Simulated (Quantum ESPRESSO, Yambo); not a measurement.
# CaS (Oldhamite): Bethe-Salpeter spectra with Yambo, part 2 of 3

How far does the k mesh set the exciton binding of CaS (Oldhamite)?

Quantum ESPRESSO 7.5 and Yambo 5.3.0; PBE and many-body steps on it, plane waves. Known limits of the many-body steps: not at the basis limit; bindings not settled in the k mesh.

So far. Step 4 (Screening and self-energy, 6×6×6 mesh, 199 bands …): The gap on the mesh goes from 2.35 eV to 4.30 eV, a correction of +1.94 eV. Step 5 (Excitons): The lowest state lies at 4.791 eV, 0.400 eV under the direct gap.

The database entry behind the starting cell differs from later determinations by our own check (0.1 to 0.3 % short, probably kX units), so it need not match the best structure at ambient conditions.

### 6. Triplet (no exchange term)

Level of this step: Bethe-Salpeter equation on PBE with a scissors shift, plane waves, norm-conserving pseudopotentials (Yambo).

Input file bse4.in:

```
optics
bss
bse
em1s
dipoles
rim_cut
RandQpts= 1000000
RandGvec= 1 RL
Chimod= "HARTREE"
BSKmod= "SEX"
BSEmod= "resonant"
BSSmod= "d"
BSENGexx= 1 RL
BSENGBlk= 6 Ry
% BSEQptR
 1 | 1 |
%
% BSEBands
 6 | 14 |
%
% BEnRange
 0 | 9 | eV
%
% BDmRange
 0.1 | 0.1 | eV
%
BEnSteps= 181
% BLongDir
 1 | 0 | 0 |
%
% BndsRnXs
 1 | 97 |
%
NGsBlkXs= 6 Ry
% LongDrXs
 1 | 1 | 1 |
%
% KfnQP_E
 2.029 | 1.0 | 1.0 |
%
WRbsWF
```

Command:

```
> OMP_NUM_THREADS=1 mpirun -n 4 yambo -F bse4.in -J bse4,bse3_W -C bse4 > bse4.log
```

What it wrote:

```text
 Yambo, version 5.3.0

 [02] CORE Variables Setup
 =========================

  [... cell, symmetries and grids as in the set-up ...]

  [02.05] Energies & Occupations
  ==============================

  [X] === General ===
  [X] Electronic Temperature                        :  0.000000  0.000000 [eV K]
  [X] Bosonic    Temperature                        :  0.000000  0.000000 [eV K]
  [X] Finite Temperature mode                       : no
  [X] El. density                                   :  0.34814E+24 [cm-3]
  [X] Fermi Level                                   :  6.089354 [eV]

  [X] === Gaps and Widths ===
  [X] Conduction Band Min                           :  2.353334 [eV]
  [X] Valence Band Max                              :  0.000000 [eV]
  [X] Filled Bands                                  :   8
  [X] Empty Bands                                   :    9  199
  [X] Direct Gap                                    :  3.162367 [eV]
  [X] Direct Gap localized at k                     :  13
  [X] Indirect Gap                                  :  2.353334 [eV]
  [X] Indirect Gap between kpts                     :   1  13
  [X] Last valence band width                       :  1.385101 [eV]
  [X] 1st conduction band width                     :  2.871780 [eV]

 [03] Transferred momenta grid and indexing
 ==========================================

 IBZ Q-points                                      :  16
 BZ  Q-points                                      :  216

 K/Q-points units:
 rlu = crystal or reduced units; cc = cartesian coordinates; iku = interal k-units

 Q [ 1]         [rlu]:  0.000000  0.000000  0.000000
 Q [ 2]         [rlu]:  0.20251E-16  0.63732E-17  0.16667
 Q [ 3]         [rlu]:  0.40502E-16  0.12746E-16  0.33333
[...]
[K+QP] Fermi Level                                :  0.000000 [eV]

  [K+QP] === Gaps and Widths ===
  [K+QP] Conduction Band Min                        :  4.382334 [eV]
  [K+QP] Valence Band Max                           :  0.000000 [eV]
  [K+QP] Filled Bands                               :   8
  [K+QP] Empty Bands                                :    9  199
  [K+QP] Direct Gap                                 :  5.191367 [eV]
  [K+QP] Direct Gap localized at k                  :  13
  [K+QP] Indirect Gap                               :  4.382334 [eV]
  [K+QP] Indirect Gap between kpts                  :   1  13
  [K+QP] Last valence band width                    :  1.385101 [eV]
  [K+QP] 1st conduction band width                  :  2.871780 [eV]

  [coarse-grid] Minimum Bare Gap        [ev]:  2.353334
  [coarse-grid] Minimum Gap Correction  [ev]:  2.029000

  Eqp @ K [ 1]
   -39.214      -20.188      -20.188      -20.188      -11.335     -0.27454E-10 -0.13671E-10   0.0000
    6.19174   6.19174   6.19174   6.21165   6.78365   6.78365  12.89870  15.07529
  Eqp @ K [ 2]
  -39.21207 -20.23170 -20.19164 -20.19164 -11.14856  -1.04481  -0.36830  -0.36830
[...]
Eqp @ K [ 3]
[...]
Eqp @ K [ 8]
[...]
Eqp @ K [ 9]
[...]
6.92911   7.05317   8.52062   8.65389   8.69493  10.70302  11.37761  12.37186
    5.70036   7.93725   7.94090   8.56444   8.82889   9.90009  12.03202  12.84498

 [06] Dipoles
 ============

  [06.01] Setup: observables and procedures
  =========================================

  [WARNING] [r,Vnl^pseudo] included in position and velocity dipoles.

  [WARNING] In case H contains other non local terms, these are neglected

 [07] Static Dielectric Matrix
 =============================

    [08.01.05.02] Main kernel loop
    ==============================

    [08.01.05.03] Wave-Function Phases
    ==================================

    [BSE] WF phases found       :  65.33565 [o/o]

   [08.01.06] BSE solver(s) @q1
   ============================

   [08.01.07] Diago Solver @q1
   ===========================

 [11] Game Over & Game summary
```

The lowest triplet lies at 4.761 eV; without spin-orbit coupling triplets are dark, so no spectrum is read.

### 7. Beyond Tamm-Dancoff

bse5.in, as its differences from bse4.in of step 6:

```diff
@@ -10,5 +10,5 @@
 BSKmod= "SEX"
-BSEmod= "resonant"
+BSEmod= "coupling"
 BSSmod= "d"
-BSENGexx= 1 RL
+BSENGexx= 30 Ry
 BSENGBlk= 6 Ry
@@ -18,3 +18,3 @@
 % BSEBands
- 6 | 14 |
+ 6 | 11 |
 %
```

Command:

```
> OMP_NUM_THREADS=1 mpirun -n 4 yambo -F bse5.in -J bse5,bse3_W -C bse5 > bse5.log
```

What it wrote:

```text
 Yambo, version 5.3.0

 [02] CORE Variables Setup
 =========================

  [... cell, symmetries and grids as in the set-up ...]

  [02.05] Energies & Occupations
  ==============================

  [X] === General ===
  [X] Electronic Temperature                        :  0.000000  0.000000 [eV K]
  [X] Bosonic    Temperature                        :  0.000000  0.000000 [eV K]
  [X] Finite Temperature mode                       : no
  [X] El. density                                   :  0.34814E+24 [cm-3]
  [X] Fermi Level                                   :  6.089354 [eV]

  [X] === Gaps and Widths ===
  [X] Conduction Band Min                           :  2.353334 [eV]
  [X] Valence Band Max                              :  0.000000 [eV]
  [X] Filled Bands                                  :   8
  [X] Empty Bands                                   :    9  199
  [X] Direct Gap                                    :  3.162367 [eV]
  [X] Direct Gap localized at k                     :  13
  [X] Indirect Gap                                  :  2.353334 [eV]
  [X] Indirect Gap between kpts                     :   1  13
  [X] Last valence band width                       :  1.385101 [eV]
  [X] 1st conduction band width                     :  2.871780 [eV]

 [03] Transferred momenta grid and indexing
 ==========================================

 IBZ Q-points                                      :  16
 BZ  Q-points                                      :  216

 K/Q-points units:
 rlu = crystal or reduced units; cc = cartesian coordinates; iku = interal k-units

 Q [ 1]         [rlu]:  0.000000  0.000000  0.000000
 Q [ 2]         [rlu]:  0.20251E-16  0.63732E-17  0.16667
 Q [ 3]         [rlu]:  0.40502E-16  0.12746E-16  0.33333
[...]
[K+QP] === Gaps and Widths ===
  [K+QP] Conduction Band Min                        :  4.382334 [eV]
  [K+QP] Valence Band Max                           :  0.000000 [eV]
  [K+QP] Filled Bands                               :   8
  [K+QP] Empty Bands                                :    9  199
  [K+QP] Direct Gap                                 :  5.191367 [eV]
  [K+QP] Direct Gap localized at k                  :  13
  [K+QP] Indirect Gap                               :  4.382334 [eV]
  [K+QP] Indirect Gap between kpts                  :   1  13
  [K+QP] Last valence band width                    :  1.385101 [eV]
  [K+QP] 1st conduction band width                  :  2.871780 [eV]

  [coarse-grid] Minimum Bare Gap        [ev]:  2.353334
  [coarse-grid] Minimum Gap Correction  [ev]:  2.029000

  Eqp @ K [ 1]
   -39.214      -20.188      -20.188      -20.188      -11.335     -0.27454E-10 -0.13671E-10   0.0000
    6.19174   6.19174   6.19174   6.21165   6.78365   6.78365  12.89870  15.07529
  Eqp @ K [ 2]
  -39.21207 -20.23170 -20.19164 -20.19164 -11.14856  -1.04481  -0.36830  -0.36830
[...]
Eqp @ K [ 3]
[...]
Eqp @ K [ 8]
[...]
Eqp @ K [ 9]
[...]
6.92911   7.05317   8.52062   8.65389   8.69493  10.70302  11.37761  12.37186
    5.70036   7.93725   7.94090   8.56444   8.82889   9.90009  12.03202  12.84498

 [06] Dipoles
 ============

  [06.01] Setup: observables and procedures
  =========================================

  [WARNING] [r,Vnl^pseudo] included in position and velocity dipoles.

  [WARNING] In case H contains other non local terms, these are neglected

 [07] Static Dielectric Matrix
 =============================

    [08.01.05.02] Main kernel loop
    ==============================

    [08.01.05.03] Wave-Function Phases
    ==================================

    [BSE] WF phases found       :  66.23264 [o/o]

   [08.01.06] BSE solver(s) @q1
   ============================

   [08.01.07] Diago Solver @q1
   ===========================

   [WARNING] Parallel non-herm diag not yet implemented. Switching to LK

 [11] Game Over & Game summary
```

This step gave:

| Property | Result |
| --- | --- |
| transitions in the window | 1944 |
| direct gap of the transition levels | 5.191 eV |
| lowest state | 4.792 eV |
| first strong exciton (over a fiftieth of the strongest listed) | 4.806 eV |
| binding of the lowest state below the direct gap | 0.3990 eV |
| Coulomb term of one mesh cell | 0.4040 eV |

The binding is 0.99 times the screened Coulomb term of one mesh cell (0.40 eV), so it is not shown settled.

The lowest state lies at 4.792 eV, 0.399 eV under the direct gap.

The program warns that the window of bands cuts a degenerate level, which breaks the symmetry of states and spectrum.

### 8. Finite momentum (q 2)

Input file bse6.in:

```
optics
bss
bse
em1s
dipoles
rim_cut
RandQpts= 1000000
RandGvec= 1 RL
Chimod= "HARTREE"
BSKmod= "SEX"
BSEmod= "resonant"
BSSmod= "d"
BSENGexx= 30 Ry
BSENGBlk= 6 Ry
% BSEQptR
 2 | 2 |
%
% BSEBands
 6 | 12 |
%
% BEnRange
 0 | 8 | eV
%
% BDmRange
 0.1 | 0.1 | eV
%
BEnSteps= 161
% BLongDir
 1 | 0 | 0 |
%
% BndsRnXs
 1 | 97 |
%
NGsBlkXs= 6 Ry
% LongDrXs
 1 | 1 | 1 |
%
% KfnQP_E
 2.029 | 1.0 | 1.0 |
%
WRbsWF
```

Command:

```
> OMP_NUM_THREADS=1 mpirun -n 4 yambo -F bse6.in -J bse6,bse3_W -C bse6 > bse6.log
```

What it wrote:

```text
 Yambo, version 5.3.0

 [02] CORE Variables Setup
 =========================

  [... cell, symmetries and grids as in the set-up ...]

  [02.05] Energies & Occupations
  ==============================

  [X] === General ===
  [X] Electronic Temperature                        :  0.000000  0.000000 [eV K]
  [X] Bosonic    Temperature                        :  0.000000  0.000000 [eV K]
  [X] Finite Temperature mode                       : no
  [X] El. density                                   :  0.34814E+24 [cm-3]
[...]
[06] Dipoles
 ============

  [06.01] Setup: observables and procedures
  =========================================

  [WARNING] [r,Vnl^pseudo] included in position and velocity dipoles.

  [WARNING] In case H contains other non local terms, these are neglected

 [07] Static Dielectric Matrix
 =============================

    [08.01.05.02] Main kernel loop
    ==============================

    [08.01.05.03] Wave-Function Phases
    ==================================

    [BSE] WF phases found       :  67.11310 [o/o]

   [08.01.06] BSE solver(s) @q2
   ============================

   [08.01.07] Diago Solver @q2
   ===========================

 [11] Game Over & Game summary
```

Numbers from this step:

```yaml
transitions_in_the_window: 2592
lowest_state: 4.877 eV
first_strong_exciton_over_a_fiftieth_of_the_strongest_listed: 5.204 eV
```

The lowest state lies at 4.877 eV.

The ε₂ has structure finer than the step of the table below, so its rows give means over 0.5 eV, whole bins alone (the curve runs from 0 to 8 eV). Peaks (eV: height): BSE 5.20: 7.93, 6.00: 7.10, 6.45: 5.16, 7.30: 8.54; no electron-hole interaction 6.55: 5.88, 6.90: 5.98, 7.85: 7.91.

Longitudinal response along q; broadening 0.1 eV; transition window only; momentum transfer q number 2. Limits: finite bands, cutoff and mesh; exciton not shown settled in the k mesh. The ε₂ by photon energy; means over each step:

| photon energy (eV) | BSE | no electron-hole interaction |
| --- | --- | --- |
| 0.5 | 0.0194 | 0.0144 |
| 1.0 | 0.0231 | 0.0167 |
| 1.5 | 0.0281 | 0.0197 |
| 2.0 | 0.0350 | 0.0235 |
| 2.5 | 0.0451 | 0.0286 |
| 3.0 | 0.0609 | 0.0358 |
| 3.5 | 0.0882 | 0.0465 |
| 4.0 | 0.145 | 0.0637 |
| 4.5 | 0.325 | 0.0958 |
| 5.0 | 3.00 | 0.179 |
| 5.5 | 4.70 | 0.998 |
| 6.0 | 5.67 | 2.40 |
| 6.5 | 4.49 | 4.60 |
| 7.0 | 6.55 | 4.35 |
| 7.5 | 6.26 | 5.20 |

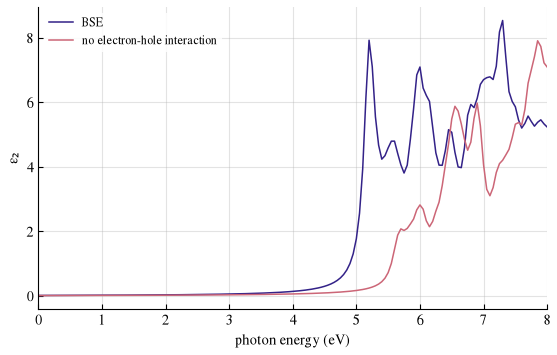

ε₂, plotted against photon energy.

The program warns that the window of bands cuts a degenerate level, which breaks the symmetry of states and spectrum.

### 9. Finite momentum (q 3)

bse7.in, as its differences from bse6.in of step 8:

```diff
@@ -15,3 +15,3 @@
 % BSEQptR
- 2 | 2 |
+ 3 | 3 |
 %
```

Command:

```
> OMP_NUM_THREADS=1 mpirun -n 4 yambo -F bse7.in -J bse7,bse3_W -C bse7 > bse7.log
```

What it wrote:

```text
 Yambo, version 5.3.0

 [02] CORE Variables Setup
 =========================

  [... cell, symmetries and grids as in the set-up ...]

  [02.05] Energies & Occupations
  ==============================

  [X] === General ===
  [X] Electronic Temperature                        :  0.000000  0.000000 [eV K]
  [X] Bosonic    Temperature                        :  0.000000  0.000000 [eV K]
  [X] Finite Temperature mode                       : no
  [X] El. density                                   :  0.34814E+24 [cm-3]
[...]
[06] Dipoles
 ============

  [06.01] Setup: observables and procedures
  =========================================

  [WARNING] [r,Vnl^pseudo] included in position and velocity dipoles.

  [WARNING] In case H contains other non local terms, these are neglected

 [07] Static Dielectric Matrix
 =============================

    [08.01.05.02] Main kernel loop
    ==============================

    [08.01.05.03] Wave-Function Phases
    ==================================

    [BSE] WF phases found       :  67.11310 [o/o]

   [08.01.06] BSE solver(s) @q3
   ============================

   [08.01.07] Diago Solver @q3
   ===========================

 [11] Game Over & Game summary
```

This step gave:

```yaml
transitions_in_the_window: 2592
lowest_state: 5.040 eV
first_strong_exciton_over_a_fiftieth_of_the_strongest_listed: 5.236 eV
```

The lowest state lies at 5.040 eV.

The program warns that the window of bands cuts a degenerate level, which breaks the symmetry of states and spectrum.

### 10. RPA with local fields (no direct term)

Input file bse8.in:

```
optics
bss
bse
em1s
dipoles
rim_cut
RandQpts= 1000000
RandGvec= 1 RL
Chimod= "HARTREE"
BSKmod= "HARTREE"
BSEmod= "resonant"
BSSmod= "h"
BSENGexx= 30 Ry
BSENGBlk= 6 Ry
% BSEQptR
 1 | 1 |
%
% BSEBands
 6 | 14 |
%
% BEnRange
 0 | 10 | eV
%
% BDmRange
 0.1 | 0.1 | eV
%
BEnSteps= 101
% BLongDir
 1 | 0 | 0 |
%
% BndsRnXs
 1 | 97 |
%
NGsBlkXs= 6 Ry
% LongDrXs
 1 | 1 | 1 |
%
% KfnQP_E
 2.029 | 1.0 | 1.0 |
%
BSHayTrs= -0.02
```

Command:

```
> OMP_NUM_THREADS=1 mpirun -n 4 yambo -F bse8.in -J bse8,bse3_W -C bse8 > bse8.log
```

What it wrote:

```text
 Yambo, version 5.3.0

 [02] CORE Variables Setup
 =========================

  [... cell, symmetries and grids as in the set-up ...]

  [02.05] Energies & Occupations
  ==============================

  [X] === General ===
  [X] Electronic Temperature                        :  0.000000  0.000000 [eV K]
  [X] Bosonic    Temperature                        :  0.000000  0.000000 [eV K]
  [X] Finite Temperature mode                       : no
  [X] El. density                                   :  0.34814E+24 [cm-3]
[...]
[08.02] BSE solver(s) @q1
  =========================

  [08.03] Haydock Solver in the optics basis @q1 using the hermitian scheme
  =========================================================================

  Accuracy (requested)      : -0.020000 [o/o]

  [WARNING] [EPS_extend] Possible inaccuracy in the EPS prolungation

  [WARNING] [EPS_extend] Possible inaccuracy in the EPS prolungation

  [WARNING] [EPS_extend] Possible inaccuracy in the EPS prolungation

[...]
[WARNING] [EPS_extend] Possible inaccuracy in the EPS prolungation

  [WARNING] [EPS_extend] Possible inaccuracy in the EPS prolungation
  Iterations                :  118

 [11] Game Over & Game summary
```

Numbers from this step:

- transitions in the window: 3888
- direct gap of the transition levels: 5.191 eV

### 11. Solver that the build lacks

Input file bse9.in:

```
optics
bss
bse
em1s
dipoles
rim_cut
RandQpts= 1000000
RandGvec= 1 RL
Chimod= "HARTREE"
BSKmod= "SEX"
BSEmod= "resonant"
BSSmod= "s"
BSENGexx= 30 Ry
BSENGBlk= 6 Ry
% BSEQptR
 1 | 1 |
%
% BSEBands
 7 | 10 |
%
% BEnRange
 0 | 8 | eV
%
% BDmRange
 0.1 | 0.1 | eV
%
BEnSteps= 161
% BLongDir
 1 | 0 | 0 |
%
% BndsRnXs
 1 | 97 |
%
NGsBlkXs= 6 Ry
% LongDrXs
 1 | 1 | 1 |
%
% KfnQP_E
 2.029 | 1.0 | 1.0 |
%
WRbsWF
```

Command:

```
> OMP_NUM_THREADS=1 mpirun -n 4 yambo -F bse9.in -J bse9,bse3_W -C bse9 > bse9.log
```

What it wrote:

```text
 Yambo, version 5.3.0

 [02] CORE Variables Setup
 =========================

  [... cell, symmetries and grids as in the set-up ...]

  [02.05] Energies & Occupations
  ==============================

  [X] === General ===
  [X] Electronic Temperature                        :  0.000000  0.000000 [eV K]
  [X] Bosonic    Temperature                        :  0.000000  0.000000 [eV K]
  [X] Finite Temperature mode                       : no
  [X] El. density                                   :  0.34814E+24 [cm-3]
  [X] Fermi Level                                   :  6.089354 [eV]

  [X] === Gaps and Widths ===
  [X] Conduction Band Min                           :  2.353334 [eV]
  [X] Valence Band Max                              :  0.000000 [eV]
  [X] Filled Bands                                  :   8
  [X] Empty Bands                                   :    9  199
  [X] Direct Gap                                    :  3.162367 [eV]
  [X] Direct Gap localized at k                     :  13
  [X] Indirect Gap                                  :  2.353334 [eV]
  [X] Indirect Gap between kpts                     :   1  13
  [X] Last valence band width                       :  1.385101 [eV]
  [X] 1st conduction band width                     :  2.871780 [eV]

 [03] Transferred momenta grid and indexing
 ==========================================

 IBZ Q-points                                      :  16
 BZ  Q-points                                      :  216

 K/Q-points units:
 rlu = crystal or reduced units; cc = cartesian coordinates; iku = interal k-units

 Q [ 1]         [rlu]:  0.000000  0.000000  0.000000
 Q [ 2]         [rlu]:  0.20251E-16  0.63732E-17  0.16667
 Q [ 3]         [rlu]:  0.40502E-16  0.12746E-16  0.33333
[...]
[K+QP] El. density                                :  0.34814E+24 [cm-3]
  [K+QP] Fermi Level                                :  0.000000 [eV]

  [K+QP] === Gaps and Widths ===
  [K+QP] Conduction Band Min                        :  4.382334 [eV]
  [K+QP] Valence Band Max                           :  0.000000 [eV]
  [K+QP] Filled Bands                               :   8
  [K+QP] Empty Bands                                :    9  199
  [K+QP] Direct Gap                                 :  5.191367 [eV]
  [K+QP] Direct Gap localized at k                  :  13
  [K+QP] Indirect Gap                               :  4.382334 [eV]
  [K+QP] Indirect Gap between kpts                  :   1  13
  [K+QP] Last valence band width                    :  1.385101 [eV]
  [K+QP] 1st conduction band width                  :  2.871780 [eV]

  [coarse-grid] Minimum Bare Gap        [ev]:  2.353334
  [coarse-grid] Minimum Gap Correction  [ev]:  2.029000

  Eqp @ K [ 1]
   -39.214      -20.188      -20.188      -20.188      -11.335     -0.27454E-10 -0.13671E-10   0.0000
    6.19174   6.19174   6.19174   6.21165   6.78365   6.78365  12.89870  15.07529
  Eqp @ K [ 2]
  -39.21207 -20.23170 -20.19164 -20.19164 -11.14856  -1.04481  -0.36830  -0.36830
[...]
Eqp @ K [ 3]
[...]
Eqp @ K [ 8]
[...]
Eqp @ K [ 9]
[...]
6.92911   7.05317   8.52062   8.65389   8.69493  10.70302  11.37761  12.37186
    5.70036   7.93725   7.94090   8.56444   8.82889   9.90009  12.03202  12.84498

 [06] Dipoles
 ============

  [06.01] Setup: observables and procedures
  =========================================

  [WARNING] [r,Vnl^pseudo] included in position and velocity dipoles.

  [WARNING] In case H contains other non local terms, these are neglected

 [07] Static Dielectric Matrix
 =============================

    [08.01.05.02] Main kernel loop
    ==============================

    [08.01.05.03] Wave-Function Phases
    ==================================

    [BSE] WF phases found       :  63.41146 [o/o]

   [08.01.06] BSE solver(s) @q1
   ============================

 [11] Game Over & Game summary
```

The run ended normally, though the input holds a fault or crude settings.

The fault put into this input: solver that the build lacks.

[end of part 2 of 3]

[Paths, hosts, dates, memory and timing lines, banners, echoed tables and standing remarks are left out of the program output.]

[Logs are printed without paths, hosts, clocks, repeated set-up lines and the standing remarks that a program may print on its own settings, such as how far it seeks lower states.]

[Runs of the session that timed out or met a known fault of the program may be left out.]

[Hosts, paths, dates, database ids (printed as entryN), source tags and the programs' standing remarks are cut or masked in the printed files.]
